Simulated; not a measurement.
# Single-point calculation, with input and output: MoS₂ (part 1 of 3)

The run: single-point calculation of MoS₂ (3 atoms in the cell). Method and program: DFT r2SCAN+U, scalar-relativistic, plane waves, PAW, Ueff = 4 eV on Mo atom 1 d, spin-polarised.

The structure derives from an entry of the Crystallography Open Database. It belongs to a series of runs on one base structure; here: random orbitals: random, high filling. Figures and captions count atoms from 1; the log counts them from 0 in places.

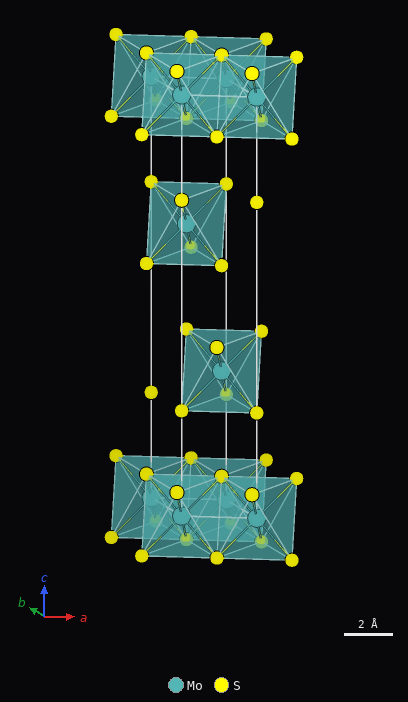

Fig. 1: The input geometry (polyhedral view of the cell 3 times as large as that of the calculation, set on its symmetry axes, seen slightly off an axis; polyhedra are completed across the faces of the cell).

The input:
```yaml
crystal:
  lattice:
    - [1.58550029, 0.91538902, 6.11499825]
    - [-1.58550029, 0.91538902, 6.11499825]
    - [0.0, -1.83077804, 6.11499825]
  atoms:
    - { symbol: Mo, position: [0.0, 0.0, 0.0], spin: 2.0 }
    - { symbol: S, position: [0.75, 0.75, 0.75] }
    - { symbol: S, position: [0.25, 0.25, 0.25] }
basis:
  ecutwfc: 500
  ecutrho_ratio: 4
kpoints:
  mp_grid: { grid: [7, 7, 7] }
hamiltonian:
  xc: r2scan
  hubbard:
    sites:
      - { site: 0, l: d, u_eff: 4.0, starting_ns: [{ spin: up, occupation_matrix: s0up }, { spin: down, occupation_matrix: s0down }] }
    occupation_matrices:
      s0up:
        matrix:
          - [0.15581, 0.03508, 0.22326, 0.2151, 0.11503]
          - [0.03508, 0.05835, -0.0446, 0.09084, 0.15327]
          - [0.22326, -0.0446, 0.744, 0.23043, -0.24226]
          - [0.2151, 0.09084, 0.23043, 0.40319, 0.33102]
          - [0.11503, 0.15327, -0.24226, 0.33102, 0.63865]
      s0down:
        matrix:
          - [0.02, 0.0, 0.0, 0.0, 0.0]
          - [0.0, 0.02, 0.0, 0.0, 0.0]
          - [0.0, 0.0, 0.02, 0.0, 0.0]
          - [0.0, 0.0, 0.0, 0.02, 0.0]
          - [0.0, 0.0, 0.0, 0.0, 0.02]
    ns_hold: { iters: 12 }
scf:
  occupations: { method: gaussian, width: 0.05 }
  lower_state_search: "off"
  max_iter: 150
output:
  forces: true
  stress: true
  eigenvalues: true
  populations: true
  hubbard: { sites: [{ site: 0, l: d }] }
  write_density: true
  write_potential: true
  elf: true
  volumetric_format: npy
magnetization:
  spin_polarized: true
```

Launch command:
```bash
dft run input.yaml --threads 4 --pin off --max-ram 6144MiB --backend cpu --events-out ev --progress --plain --runs-dir out
```

The program's output:
```
Warning: crystal.symmetry: narrowed to the stabiliser of the occupation matrices — unitary ops 12 → 2; lowered by the specified shell (site 0, l: d); largest admitted image defect 2.2e-16, smallest excluded 4.8e-1 — at a splitting's scale: the group the occupation matrices' own texture admits
basis.fft_grid_basis auto: the FFT boxes are laid along the combinations [[1, -1, 0], [0, 1, 0], [0, -1, 1]] of the cell's own vectors, 3.171, 6.383 and 3.171 Å long. The dense box has 24×48×24 points. Along the cell's own vectors, as sized, it would have 48×48×48, 4.00 times as many. Of the 12 symmetry operations that the crystal satisfies within crystal.symmetry.tolerance (time reversal apart; of a slab, those that keep its plane) the dense box along the cell's own vectors carries 12, and the one as laid loses 8 of those. basis.fft_grid_basis: typed keeps the cell's own vectors: state it where this run's energies or levels are differenced outside the engine with another run's, or held beside a run that keeps those vectors. Those combinations have planes normal to reciprocal vector 3, as the cell's own vectors have. Each planar average written beside output.write_density, output.write_potential has a row for each plane of the box: 24. The volumetric files lie along those combinations, not along the cell's own vectors: a cube or XSF file states them, and fields.json those of NumPy files.
Mo: projections on atomic orbitals take those of the free atom [Ar 3d10] 4s2 4p6 4d5 5s1, of charge +0.00 (hamiltonian.pseudopotentials.projection_atoms); the dataset's partial waves leave at most 6.0e-6 of an orbital's norm unspanned inside its sphere
S: projections on atomic orbitals take those of the free atom [Ne] 3s2 3p4, of charge +0.00 (hamiltonian.pseudopotentials.projection_atoms); the dataset's partial waves leave at most 1.6e-7 of an orbital's norm unspanned inside its sphere
Engine: dft, aarch64-unknown-linux-gnu
Pseudopotentials: kind: paw
Pseudopotential: Mo, paw, valence charge 14, recommended cutoff 500 eV (meta_gga), Mo.paw
Pseudopotential: S, paw, valence charge 6, recommended cutoff 500 eV (meta_gga), S.paw
Functional definition: r2SCAN
  parameter k0 = 0.174
  parameter k1 = 0.065
  parameter a1 = 4.9479
  exchange = r2scan_x(k0 = k0, k1 = k1, a1 = a1)
  correlation = r2scan_c
Crystal: 3 atoms, lattice volume = 53.250 Å³
Basis set: ecut = 500 eV, 1355 PW (Γ), FFT grids on a1−a2, a2, −a2+a3, exchange–correlation on 96×192×96 points (64 copies of the dense FFT grid, shifted against one another)
Bands: 18, of which v1, the nominal top of the filled ones, is band 13 counted from 1 (12 counted from 0)
Symmetry: 2 space group operations
k-points: 172 of 343
Non-local potential: Mo, projectors of the file, l = 0: 3, l = 1: 2, l = 2: 2, l = 3: 1
Non-local potential: S, projectors of the file, l = 0: 2, l = 1: 2, l = 2: 2
PAW form: soft (Blöchl's): semilocal exchange-correlation on the pseudo side does not see the compensation charge
PAW frozen core: Mo, regenerated for the run's functional (the file was generated under x = pbe(κ = 0.804, μ = 0.2195149727645171), c = pbe(β = 0.06672455060314922))
PAW frozen core: S, regenerated for the run's functional (the file was generated under x = pbe(κ = 0.804, μ = 0.2195149727645171), c = pbe(β = 0.06672455060314922))
PAW one-centre angular grid: Mo, 590 points (default); XC on 160 Gauss nodes
PAW one-centre angular grid: S, 302 points (default); XC on 160 Gauss nodes
Initial density: superposition of atomic densities (chi_scale 0.1, normalization cell)
Starting moments: Σ|m| = 2 μB on 1 of 3 sites
Initial wavefunctions: pseudopotential atomic-orbital guess
Functional: x = r2scan, c = r2scan; τ floored in thin density (d = 2e-4 eV/Å³)
```

The run behind this (3 atoms in its input) took 48 s (wall time) on 4 threads of Arm Neoverse V1, with a peak memory of 0.85 GiB. The host was shared, so the time is rough. The program was a development build.
